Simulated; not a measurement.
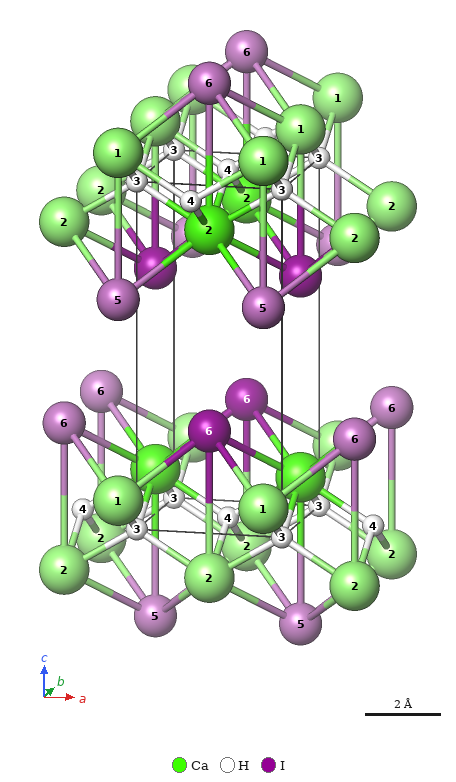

The input geometry (ball-and-stick view of the cell of the calculation, seen slightly off an axis; neighbours outside the cell are drawn fainter; atoms are numbered from 1 in the order of the input).

## Run report: CaHI, single-point calculation

System: CaHI (6 atoms in the cell).
Method: DFT, r2SCAN, plane waves, PAW, no spin polarisation.

The structure derives from an entry of the Crystallography Open Database. Figures and captions count atoms from 1; the log counts them from 0 in places.

**Input file**
```yaml
crystal:
  lattice:
    - [4.0318742377, 0.0, 0.0]
    - [0.0, 4.0318742377, 0.0]
    - [0.0, 0.0, 9.5860540007]
  atoms:
    - { symbol: Ca, position: [0.0, 0.5, 0.1275716829] }
    - { symbol: Ca, position: [0.5, 0.0, 0.8724283171] }
    - { symbol: H, position: [0.0, 0.0, 0.0] }
    - { symbol: H, position: [0.5, 0.5, 0.0] }
    - { symbol: I, position: [0.0, 0.5, 0.706008419] }
    - { symbol: I, position: [0.5, 0.0, 0.293991581] }
basis:
  ecutwfc: 500
kpoints:
  mp_grid: { grid: [6, 6, 4] }
hamiltonian:
  xc: r2scan
scf:
  occupations: { method: gaussian, width: 0.02 }
  initial_density: { chi_scale: 0.3 }
output:
  forces: true
  eigenvalues: true
  stress: true
```

Hardware: 1 thread of Intel Xeon @ 2.50GHz (Skylake/Cascade Lake), 128 GiB of memory available, shared host.

Launched with:
```bash
dft run input.yaml --threads 1 --pin off --max-ram 2560MiB --backend cpu --events-out ev --progress --plain --runs-dir out
```

**The program's output**
```
Engine: dft, x86_64-unknown-linux-gnu
Pseudopotentials: kind: paw
Pseudopotential: Ca, paw, valence charge 10, recommended cutoff 500 eV (meta_gga), Ca.paw
Pseudopotential: H, paw, valence charge 1, recommended cutoff 500 eV (meta_gga), H.paw
Pseudopotential: I, paw, valence charge 17, recommended cutoff 500 eV (meta_gga), I.paw
Functional definition: r2SCAN
  parameter k0 = 0.174
  parameter k1 = 0.065
  parameter a1 = 4.9479
  exchange = r2scan_x(k0 = k0, k1 = k1, a1 = a1)
  correlation = r2scan_c
Crystal: 6 atoms, lattice volume = 155.831 Å³
Basis set: ecut = 500 eV, 3963 PW (Γ), exchange–correlation on 120×120×288 points (64 copies of the dense FFT grid, shifted against one another)
Bands: 34, of which v1, the nominal top of the filled ones, is band 28 counted from 1 (27 counted from 0)
Symmetry: 16 space group operations
Space group: P4/nmm (ITA 129), of the structure as read, at distance tolerance 5.4e-5 Å
k-points: 30 of 144
Non-local potential: Ca, projectors of the file, l = 0: 3, l = 1: 2, l = 2: 2
Non-local potential: H, projectors of the file, l = 0: 2, l = 1: 1
Non-local potential: I, projectors of the file, l = 0: 2, l = 1: 2, l = 2: 2, l = 3: 2
PAW form: soft (Blöchl's): semilocal exchange-correlation on the pseudo side does not see the compensation charge
PAW frozen core: Ca, regenerated for the run's functional (the file was generated under x = pbe(κ = 0.804, μ = 0.2195149727645171), c = pbe(β = 0.06672455060314922))
PAW frozen core: I, regenerated for the run's functional (the file was generated under x = pbe(κ = 0.804, μ = 0.2195149727645171), c = pbe(β = 0.06672455060314922))
PAW one-centre angular grid: Ca, 302 points (default); XC on 160 Gauss nodes
PAW one-centre angular grid: H, 302 points (default); XC on 160 Gauss nodes
PAW one-centre angular grid: I, 590 points (default); XC on 160 Gauss nodes
Initial density: superposition of atomic densities (chi_scale 0.3, normalization cell, long waves kept whole (reshape's long-wave potential 3.18 eV rms))
Initial wavefunctions: pseudopotential atomic-orbital guess
Functional: x = r2scan, c = r2scan; τ floored in thin density (d = 2e-4 eV/Å³)
SCF iter   1: F=—  HF=-18929.797481 eV  |F-HF|=—  |Δ(HF+E_count)|=         —  Δρ=4.11e-1  dr2=1.21e3  dr2_τ=1.64e1  ethr=3.10e-3  ⟨swp⟩=19.3  Hψ=10956  notcnv=0  defer=15
preconditioner: auto → LDOS  [metal: Δε(μ)=0.008 eV  Ē_g=4.233 eV  σ=0.020 eV  W_gap=0.21  n_scr=38 (ndim 8)  ℏωp=13.3 eV  f_vac=0.094  D(μ)=26.36/eV (n_scr^D=436)  β→1.0]
SCF iter   2: F=—  HF=-18955.899597 eV  |F-HF|=—  |Δ(HF+E_count)|=    2.61e1  Δρ=3.62e-1  dr2=1.05e3  dr2_τ=2.19e1  ethr=3.10e-3  ⟨swp⟩=19.2  Hψ=15123  notcnv=0  defer=60
preconditioner: auto → Resta (q_TF=auto, 2.300 Å⁻¹)  ε∞=2.6  [insulator: Δε(μ)=0.384 eV  Ē_g=12.266 eV  σ=0.020 eV  W_gap=1.00  n_scr=38 (ndim 8)  ℏωp=15.7 eV  f_vac=0.215  D(μ)=0.00/eV (n_scr^D=0)  ε∞_Penn≈2.6  vacuum switching on, ρ_ref=1.1e-2 e/Å³  β→0.5]
SCF iter   3: F=—  HF=-18771.179076 eV  |F-HF|=—  |Δ(HF+E_count)|=    1.85e2  Δρ=1.68e-1  dr2=2.88e2  dr2_τ=3.21e0  ethr=3.10e-3  ⟨swp⟩=12.5  Hψ=8228  notcnv=0  defer=47
SCF iter   4: F=—  HF=-18743.613138 eV  |F-HF|=—  |Δ(HF+E_count)|=    2.76e1  Δρ=7.11e-2  dr2=1.28e1  dr2_τ=7.39e-1  ethr=3.10e-3  ⟨swp⟩=14.7  Hψ=7779  notcnv=0  defer=52
SCF iter   5: F=—  HF=-18741.132742 eV  |F-HF|=—  |Δ(HF+E_count)|=    2.48e0  Δρ=5.38e-2  dr2=6.58e0  dr2_τ=2.31e-1  ethr=3.10e-3  ⟨swp⟩=5.2  Hψ=2174  notcnv=0  defer=58
SCF iter   6: F=—  HF=-18739.275511 eV  |F-HF|=—  |Δ(HF+E_count)|=    1.86e0  Δρ=1.07e-2  dr2=3.38e-1  dr2_τ=7.12e-2  ethr=3.10e-3  ⟨swp⟩=7.5  Hψ=2522  notcnv=0  defer=36
automatic band count: iteration 6 solves 33 bands in place of 34: the levels show a gap, and the empty bands left out lie too high to hold charge; the band table lists the bands solved (type scf.n_extra_bands for more)
SCF iter   7: F=—  HF=-18738.994062 eV  |F-HF|=—  |Δ(HF+E_count)|=   2.81e-1  Δρ=4.86e-3  dr2=3.58e-2  dr2_τ=9.44e-4  ethr=6.04e-4  ⟨swp⟩=7.5  Hψ=2156  notcnv=0  defer=37
SCF iter   8: F=—  HF=-18739.011448 eV  |F-HF|=—  |Δ(HF+E_count)|=   1.74e-2  Δρ=1.33e-3  dr2=4.54e-3  dr2_τ=1.83e-4  ethr=6.39e-5  ⟨swp⟩=5.2  Hψ=1683  notcnv=0  defer=35
SCF iter   9: F=—  HF=-18739.011031 eV  |F-HF|=—  |Δ(HF+E_count)|=   4.18e-4  Δρ=5.87e-4  dr2=9.46e-4  dr2_τ=3.04e-5  ethr=8.10e-6  ⟨swp⟩=4.0  Hψ=1711  notcnv=0  defer=33
SCF iter  10: F=—  HF=-18739.010755 eV  |F-HF|=—  |Δ(HF+E_count)|=   2.76e-4  Δρ=1.29e-4  dr2=3.12e-5  dr2_τ=1.93e-6  ethr=1.69e-6  ⟨swp⟩=3.7  Hψ=1765  notcnv=0  defer=33
SCF iter  11: F=—  HF=-18739.010764 eV  |F-HF|=—  |Δ(HF+E_count)|=   9.61e-6  Δρ=1.71e-5  dr2=8.49e-7  dr2_τ=1.20e-8  ethr=5.57e-8  ⟨swp⟩=2.6  Hψ=1439  notcnv=0  defer=33
SCF iter  12: F=-18739.010765 eV  HF=-18739.010765 eV  |F-HF|=4.62e-8  |Δ(HF+E_count)|=   3.67e-7  Δρ=6.28e-6  dr2=8.74e-8  dr2_τ=3.59e-9  ethr=1.79e-10  ⟨swp⟩=18.0  Hψ=8523  notcnv=0
SCF 1 converged in 12 iterations: F = -18739.010765 eV  dr2 = 8.74e-8
  greatest PAW one-centre occupation: 0.999 electrons in one spin orbital (limit 2), on the I atom at site 5 (counted from 0), in its partial waves of l = 2
```

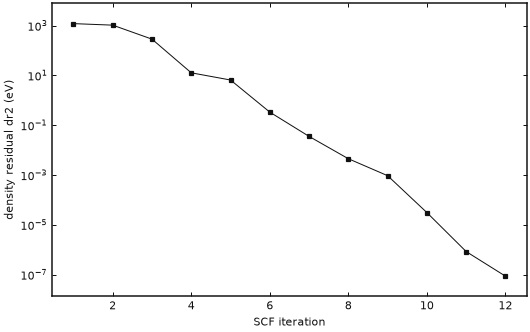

Convergence of the self-consistent field: density residual dr2 against the SCF iteration. The residual falls at every step.

```
SCF converged after 12 iterations
Free energy (F): -18739.010765 eV
Harris-Foulkes:  -18739.010765 eV  (|F-HF|=4.62e-8)
Internal energy: -18739.010765 eV  (E = F + TS)
E sigma→0 (E₀):  -18739.010765 eV
Fermi energy:    6.039094 eV
--- Per-component energies (eV) ---
  E_band       = -1146.553793
  E_kinetic    = 959.894156
  E_local      = -5942.303965  (includes V_loc(G=0)·N_el)
  E_nonlocal   = -51.904376
  E_hartree    = 2760.635426
  E_xc         = -534.656958
  E_vxc        = -693.464857  (∫ρ·V_xc dr)
  E_paw        = -11406.879076  (= ΣΔE_a)
  E_vpaw       = -980.638773  (= ΣTr[D̂ρ^β])
  E_aug_tail   = -0.000860  (compensation charges beyond the density's cutoff)
  E_vtau       = 40.599427  (kinetic-family band-sum trace: ∫τ·v_τ [+ j·A + Jᵃ·Aᵃ] dr)
  E_ewald      = -4523.499887
  E_core_change = -0.295225  (= ΣΔE_core)
  E_smearing   = -0.000000  (= −TS)
  E_closure    = 0.000000  (closes the sum)
  Σ components = -18739.010765   (vs F -18739.010765, Δ=0.00e0)
--- Forces (eV/Å), atoms counted from 1 ---
  atom   1  Ca     0.00000000     0.00000000    -0.00299947
  atom   2  Ca     0.00000000     0.00000000     0.00299947
  atom   3  H      0.00000000     0.00000000     0.00000000
  atom   4  H      0.00000000     0.00000000     0.00000000
  atom   5  I      0.00000000     0.00000000    -0.00125551
  atom   6  I      0.00000000     0.00000000     0.00125551
  max |Σ_I F_I| component: 8.67e-19 eV/Å
--- Stress (GPa, compression-positive) ---
       -0.437880       0.000000       0.000000
        0.000000      -0.437880       0.000000
        0.000000       0.000000      -0.406955
  P = ⅓ Tr σ = -0.4276 GPa (-4.276 kbar)
--- Band table (eV; the first three rows and the last of 30) ---
  k-point 0: bands = ["-40.2394", "-40.2394", "-40.2356", "-40.2356", "-40.2296", "-40.2296", "-40.2296", "-40.2296", "-40.2260", "-40.2260", "-37.0173", "-37.0009", "-17.2301", "-17.1382", "-17.1118", "-17.1118", "-17.0639", "-17.0639", "-7.7451", "-7.6375", "0.1078", "2.5833", "3.2022", "3.3032", "3.6754", "3.6754", "3.7445", "3.7445", "8.2523", "8.7892", "9.2577", "9.2577", "9.6530"]
  k-point 1: bands = ["-40.2394", "-40.2394", "-40.2356", "-40.2356", "-40.2296", "-40.2296", "-40.2296", "-40.2296", "-40.2260", "-40.2260", "-37.0173", "-37.0009", "-17.2301", "-17.1382", "-17.1118", "-17.1118", "-17.0639", "-17.0639", "-7.7322", "-7.6511", "0.1573", "2.2359", "3.2023", "3.6642", "3.6642", "3.6942", "3.7562", "3.7562", "8.2428", "8.7475", "9.2574", "9.2574", "9.5131"]
  k-point 2: bands = ["-40.2394", "-40.2394", "-40.2356", "-40.2356", "-40.2296", "-40.2296", "-40.2296", "-40.2296", "-40.2260", "-40.2260", "-37.0173", "-37.0009", "-17.2301", "-17.1382", "-17.1118", "-17.1118", "-17.0639", "-17.0639", "-7.7117", "-7.6723", "0.2126", "2.0019", "3.2024", "3.6554", "3.6554", "3.7655", "3.7655", "3.9742", "8.2335", "8.6320", "9.2572", "9.2572", "9.4132"]
  k-point 29: bands = ["-40.2402", "-40.2402", "-40.2333", "-40.2333", "-40.2299", "-40.2299", "-40.2299", "-40.2299", "-40.2252", "-40.2252", "-37.0021", "-37.0021", "-17.1924", "-17.1924", "-17.1623", "-17.1623", "-17.1043", "-17.1043", "-7.0929", "-7.0929", "1.7375", "1.7375", "1.7498", "1.7498", "2.6189", "2.6189", "2.9453", "2.9453", "8.4546", "8.4546", "9.4125", "9.4125", "10.5106"]
```

**Summary**

- outcome: converged
- space group (tolerance 0.01 Å): P4/nmm (129)
- electrons treated: 56
- free energy: −18739.0108 eV
- Fermi energy: 6.039 eV
- gap on the k-point mesh: 4.13 eV
- pressure: −0.43 GPa
- largest force (length of the vector): 0.003 eV/Å
- wall time: 48 s
- peak memory: 0.77 GiB

Settings chosen away from the usual ones: scf.initial_density.chi_scale set to 0.3.
